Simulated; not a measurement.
**WSO (model structure): second-harmonic generation and kin**

How strongly does WSO (model structure) double the frequency of light? The structure is a model built here, which may or may not match a known phase.

Main program and level: unnamed code; DFT, PBE, plane-wave PAW, default files, scalar-relativistic, independent-particle optical response without local fields.

## 1. The structure

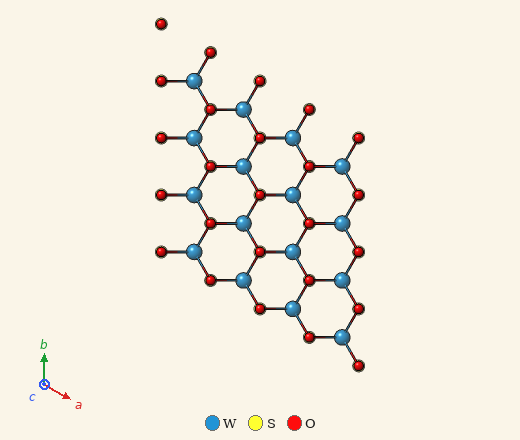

The cell as given, from above (tungsten blue, sulfur yellow, oxygen red). 4×4×1 cells are drawn. Bonds to atoms that aren't drawn are left out. Some periodic images of atoms are drawn too.

The cell holds 3 atoms: 1 W, 1 S and 1 O. Its edges and angles: a = 2.883 Å, b = 2.883 Å, c = 29.449 Å, α = 90.0°, β = 90.0°, γ = 120.0°. The S of the upper face replaced by O in a single layer of WS2. Vacuum lies along c. The height across the vacuum is the one that the program set for its solve, not the one typed.

## 2. Relaxation

Spectra hang on bond lengths, so the cell is first brought to its minimum.

This step: DFT, PBE, plane-wave PAW, default files, scalar-relativistic, relaxation.

Contents of input.yaml:

```yaml
crystal:
  lattice:
    - [2.88313619, 0.0, 0.0]
    - [-1.44156809, 2.49686918, 0.0]
    - [0.0, 0.0, 19.11892362]
  atoms:
    - { symbol: W, position: [0.66666667, 0.33333333, 0.5] }
    - { symbol: S, position: [0.0, 0.0, 0.42612978] }
    - { symbol: O, position: [0.0, 0.0, 0.57387022] }
  periodic: [true, true, false]
kpoints:
  mp_grid: { grid: [11, 11, 1] }
scf:
  occupations: { method: fermi_dirac, width: 0.05 }
hamiltonian:
  xc: pbe
  pseudopotentials: { kind: paw }
output:
  forces: true
  stress: true
relax:
  f_tol: 0.02
  max_steps: 50
  cell: {}
```

The run is started by

```bash
$ dft run input.yaml --threads 4 --pin off --max-ram 8192MiB --backend cpu --events-out ev --progress --plain --runs-dir out
```

Numbers of over 12 decimals in the logs are rounded to 6 here.

Output:

```text
[...]
cell:  # Å, volume = 230.3297 Å³
    - [3.005193, -3.008961072239864e-9, 0]
    - [-1.502596, 2.602573, 0]
    - [0, 0, 29.449276]
  atoms:
    - { symbol: W, position: [0.666667, 0.333333, 0.329917] }
    - { symbol: S, position: [-1.161798645955021e-17, -6.216934057219386e-17, 0.274403] }
    - { symbol: O, position: [-1.135729755296966e-17, -6.234739440598292e-17, 0.369503] }
[key lines of the parts left out:]
SCF converged after 7 iterations
Free energy (F): -11855.677151 eV
Fermi energy:    -4.829304 eV
P = ½ c Tr σ = 0.0146 N/m
```

Wall time 14 s (4 threads of Intel Xeon Platinum 8488C (Sapphire Rapids), shared host); peak memory 0.53 GiB; 49 s of CPU time.

With the open boundary the program solves in a cell lengthened to 29.4 Å along the normal; volumes below are of that cell.

Step by step:

```tsv
step	energy less that of the first step (eV)	largest force component (eV/Å)	volume (Å³)
1	0.0000	11.2237	212.00
2	-1.4567	1.6181	233.20
3	-1.5241	0.1708	229.25
4	-1.5247	0.0152	230.13
5	-1.5248	0.0071	229.94
6*	-1.5361	0.0075	229.94
7	-1.5360	0.0004	230.33
8*	-1.5362	0.0004	230.33
```

Relaxation steps marked * repeat the geometry before them on a plane-wave basis chosen anew for their cell, so energy and pressure can jump there.

The run keeps the 6 symmetry operations that it works with, so distortions that break them were not tested.

```tsv
cell as run	before	after	change
a (Å)	2.883	3.005	+4.2 %
b (Å)	2.883	3.005	+4.2 %
```

The atoms that moved most (Å, along periodic axes as changes of fractional coordinates times the final cell, across vacuum about the mean position):

```tsv
atom	dx	dy	dz	length
W1	0.000	0.000	0.156	0.156
O3	0.000	0.000	-0.090	0.090
S2	0.000	0.000	-0.066	0.066
```

The relaxed structure:

```
W S O
1.0
     3.00519    0.00000    0.00000
    -1.50260    2.60257    0.00000
     0.00000    0.00000   29.44928
W S O
1 1 1
Cartesian
  1.5026 0.8675 9.7158
  0.0000 0.0000 8.0810
  0.0000 0.0000 10.8816
```

The relaxation ends with a largest force component of 3.6e-4 eV/Å.

## 3. Ground state and bands

First the ground state: is it a metal or has it a gap?

This step: DFT, PBE, plane-wave PAW, default files, scalar-relativistic, ground state.

Contents of input.yaml:

```yaml
crystal:
  lattice:
    - [3.0051928277, -3.0e-09, 0.0]
    - [-1.5025964112, 2.6025733335, 0.0]
    - [0.0, 0.0, 29.4492763759]
  atoms:
    - { symbol: W, position: [0.6666666667, 0.3333333333, 0.3299165863] }
    - { symbol: S, position: [0.0, 0.0, 0.2744034976] }
    - { symbol: O, position: [0.0, 0.0, 0.3695030099] }
  periodic: [true, true, false]
kpoints:
  mp_grid: { grid: [10, 10, 1] }
  band_path:
    path:
      - [0.0, 0.0, 0.0]
      - [0.5, 0.0, 0.0]
      - [0.33333333, 0.33333333, 0.0]
      - [0.0, 0.0, 0.0]
    npoints: 20
scf:
  occupations: { method: fermi_dirac, width: 0.05 }
  n_extra_bands: 7
hamiltonian:
  xc: pbe
  pseudopotentials: { kind: paw }
output:
  forces: true
  stress: true
  populations: true
  write_bands: true
  write_density: true
  write_potential: true
  elf: true
  volumetric_format: npy
```

Output:

```text
[...]
Crystal: 3 atoms, lattice volume = 230.330 Å³
Basis set: ecut = 420 eV, 4359 PW (Γ), exchange–correlation on 48×48×400 points (8 copies of the dense FFT grid, shifted against one another)
Bands: 20, of which v1, the nominal top of the filled ones, is band 13 counted from 1 (12 counted from 0)
[...]
k-points: 14 of 100 (time reversal used)
[...]
SCF 1 converged in 9 iterations: F = -11855.677228 eV  dr2 = 2.32e-8
[...]
SCF converged after 9 iterations
Free energy (F): -11855.677228 eV
[...]
Fermi energy:    -4.819279 eV
[...]
```

Wall time 4.6 s (4 threads); peak memory 0.57 GiB; 17 s of CPU time.

This step gave:

```
free energy                  : -11855.6772 eV
Fermi energy                 : -4.819 eV
gap by band count            : 1.681 eV
electrons                    : 26
symmetry operations          : 6
gap on the path              : 1.552 eV
least direct gap on the path : 2.327 eV
```

There is a gap, 1.55 eV on the path.

## 4. Spectrum

With the density converged, the vertical transitions are summed over the zone.

This step: DFT, PBE, plane-wave PAW, default files, scalar-relativistic, independent-particle optical response without local fields.

input.yaml, the sections that differ from step 3:

```yaml
kpoints:
  mp_grid: { grid: [10, 10, 1] }
scf:
  occupations: { method: fixed }
output:
  optics:
    e_range: [0, 10]
    de: 0.05
    sigma: 0.1
    nscf_kmesh: { grid: [18, 18, 1] }
    bands: { spectra_wanted_up_to: 10 }
# crystal, hamiltonian: as in step 3
```

Output:

```text
[...]
Crystal: 3 atoms, lattice volume = 230.330 Å³
Basis set: ecut = 420 eV, 4359 PW (Γ)
Bands: 17, of which v1, the nominal top of the filled ones, is band 13 counted from 1 (12 counted from 0)
Symmetry: 6 space group operations
[...]
k-points: 14 of 100 (time reversal used)
[...]
SCF iter   1: F=—  HF=-11855.678798 eV  |F-HF|=—  |Δ(HF+E_count)|=         —  Δρ=4.27e-3  dr2=6.30e-2  ethr=1.77e-3  ⟨swp⟩=7.6  Hψ=1664  notcnv=0  defer=28
[...]
SCF iter  14: F=-11855.677212 eV  HF=-11855.677212 eV  |F-HF|=5.46e-12  |Δ(HF+E_count)|=  1.46e-11  Δρ=2.15e-8  dr2=5.91e-12  ethr=1.00e-12  ⟨swp⟩=1.9  Hψ=599  notcnv=0
SCF 1 converged in 14 iterations: F = -11855.677212 eV  dr2 = 5.91e-12
[...]
NSCF: frozen V_eff on 37 k-points
[...]
output.optics: what the bands over the 34 summed would add to eps1, eps2 and the energy-loss function is held between a lower and an upper bound (10 Lanczos steps). eps1, eps2 and their loss function (loss_summed_bands) are given on every row as the summed bands alone make them. Along an axis, on a row where the two bounds hold the loss function to about 1 % of the greater of itself and 0.5 % of |1/eps|, its cell (loss_completed) is given, with the completed eps1 and eps2 that it is formed of (a cell that is left empty reads nan in the table and null in the record). The two bounds hold it so along every axis on all 201 rows up to 10.000 eV. [rest of the remark cut]
SCF converged after 14 iterations
Free energy (F): -11855.677212 eV
[...]
Internal energy: -11855.677212 eV  (E = F + TS)
E sigma→0 (E₀):  -11855.677212 eV
Fermi energy:    -5.614620 eV
[...]
--- Band table (eV; the first three rows and the last of 14) ---
  k-point 0: bands = [... 9 lower, -9.1041, -7.8403, -7.8403, -5.6146, -3.2786, -3.2786, -2.7501, -2.7501]
  k-point 1: bands = [... 9 lower, -9.1209, -8.1644, -7.9904, -5.8079, -3.4232, -3.2771, -2.9963, -2.5382]
  k-point 2: bands = [... 9 lower, -9.7277, -8.4536, -8.2071, -6.4446, -3.6410, -3.3203, -2.9116, -1.9702]
  k-point 13: bands = [... 9 lower, -10.4813, -9.9058, -8.7535, -6.6303, -3.9336, -2.5106, -1.6502, -1.0035]
```

Run time: 19 s. Hardware: 4 threads; peak memory 1 GiB; 73 s of CPU time.

Read-outs, printed or worked out from the files:

```
static polarisability along x                         : 5.454 Å
onset (0.5 % absorbance, or the direct gap if higher) : 2.328 eV
strongest absorbance peak                             : 4.955 eV
peak absorbance                                       : 27.90 %
least direct gap on the mesh                          : 2.328 eV
bands summed                                          : 34
spectra valid up to                                   : 14.66 eV
program's estimate of the k-sum error in Im epsilon   : 0.08 %
electrons in the f-sum                                : 17.22
```

The absorbance of the free sheet, E ∥ x or y has structure finer than the step of the table below, so its rows give means over 0.5 eV, whole bins alone (the curve runs from 0 to 10 eV). Peaks (eV: height): 3.30: 16.1, 4.20: 18.1, 4.95: 27.9, 8.55: 17.6.

The absorbance of the free sheet, E ∥ x or y by photon energy; means over each step:

```tsv
photon energy (eV)	absorbance of the free sheet, E ∥ x or y (%)
1.5	0
2.0	0.136
2.5	9.06
3.0	13.2
3.5	12.2
4.0	10.5
4.5	12.7
5.0	22.4
5.5	14.3
6.0	15.5
6.5	11.6
7.0	10.3
7.5	13.7
8.0	12.4
8.5	15.7
9.0	12.6
9.5	9.52
```

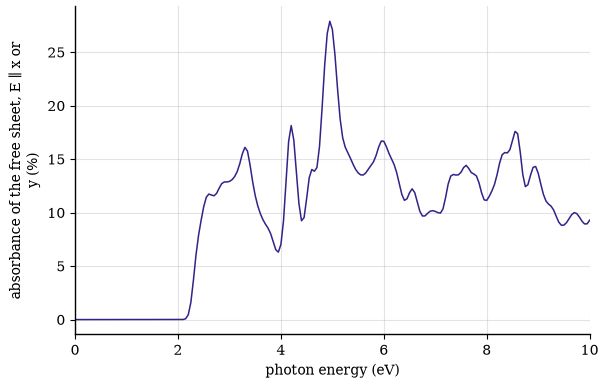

Absorbance of the free sheet, E ∥ x or y, plotted against photon energy.

## 5. Second-order susceptibility

Perturbation theory gives the static χ(2) as a third derivative of the energy, with local fields and without empty bands; it vanishes with a centre of inversion.

This step: DFT, PBE, plane-wave PAW, default files, scalar-relativistic, static second-order response by perturbation theory.

Changes to input.yaml since step 4:

```diff
@@ -17,8 +17,3 @@
   pseudopotentials: { kind: paw }
-output:
-  optics:
-    e_range: [0, 10]
-    de: 0.05
-    sigma: 0.1
-    nscf_kmesh: { grid: [18, 18, 1] }
-    bands: { spectra_wanted_up_to: 10 }
+dielectric:
+  raman: true
```

Output:

```text
[...]
Crystal: 3 atoms, lattice volume = 230.330 Å³
Basis set: ecut = 420 eV, 4359 PW (Γ), exchange–correlation on 48×48×400 points (8 copies of the dense FFT grid, shifted against one another)
Bands: 17, of which v1, the nominal top of the filled ones, is band 13 counted from 1 (12 counted from 0)
[...]
k-points: 31 of 100 (irreducible under 2 space group operations, time reversal used)
[...]
SCF 1 converged in 11 iterations: F = -11855.677228 eV  dr2 = 2.35e-11
[...]
DFPT response loops at Γ: preconditioner auto → none (the input reference at scf.mixing.eps_inf says where Resta's filter doesn't serve); β = 0.50; Broyden in place of MSR1
[...]
Bands: 14, of which v1, the nominal top of the filled ones, is band 13 counted from 1 (12 counted from 0)
k-points: 210 of 800 (irreducible under 2 space group operations, time reversal used)
[...]
SCF 1 converged in 8 iterations: F = -11855.672315 eV  dr2 = 3.73e-12
[...]
SCF converged after 11 iterations
Free energy (F): -11855.677228 eV
[...]
Fermi energy:    -5.614727 eV
[...]
ε∞ (high-frequency dielectric tensor):
[...]
α∞ (the layer's polarisability for a field applied outside it; Å, Gaussian; ε∞ is over the cell's 29.449 Å):
[...]
solved inside a basis spanned on kpoints, on 20×20×2 k-points: ε∞ is read to err by 8.7e-3, Z* by 1.5e-2 e (field_mesh: kpoints solves on kpoints); Z* is corrected for what the basis lacks
[...]
```

Wall time 5.4 min (4 threads); peak memory 2.5 GiB; 21 min of CPU time.

This step gave:

- largest chi(2) component at low energy: 21.20 nm pm/V

Static second-order susceptibility; symmetry ties some of these components together, cell value times cell height. Chi2, by row:

```tsv
component	χ(2) (nm·pm/V)
xxy	21.2
xxz	3.45
yyy	-21.2
yyz	3.45
zzz	0.28
```

## 6. What came out

| Quantity | Value |
| --- | --- |
| gap on the path | 1.55 eV |
| least direct gap on the path | 2.33 eV |
| static polarisability along x | 5.45 Å |
| onset (0.5 % absorbance, or the direct gap if higher) | 2.33 eV |
| strongest absorbance peak | 4.95 eV |
| peak absorbance | 27.9 % |
| largest chi(2) component at low energy (second-order susceptibility) | 21.2 nm pm/V |

In words: The largest component at low energy is 21.2 nm pm/V. In the base spectrum excitons and phonon-assisted transitions are missing, and so are local fields; PBE gaps are as a rule too small, which pulls the onset down and the polarisability up. In the base run ε includes the program's bounded estimate of what the bands above those summed add. Spin-orbit coupling is left out although heavy atoms are present. In the base run the cell is 29.4 Å high, and the in-plane polarisability is (ε − 1) times that height over 4π; a run in another cell uses its own height.

[Logs are printed without paths, hosts, clocks, repeated set-up lines and the standing remarks that a program may print on its own settings, such as how far it seeks lower states.]

[Hosts, paths, dates, database ids (printed as entryN), source tags and the programs' standing remarks are cut or masked in the printed files.]
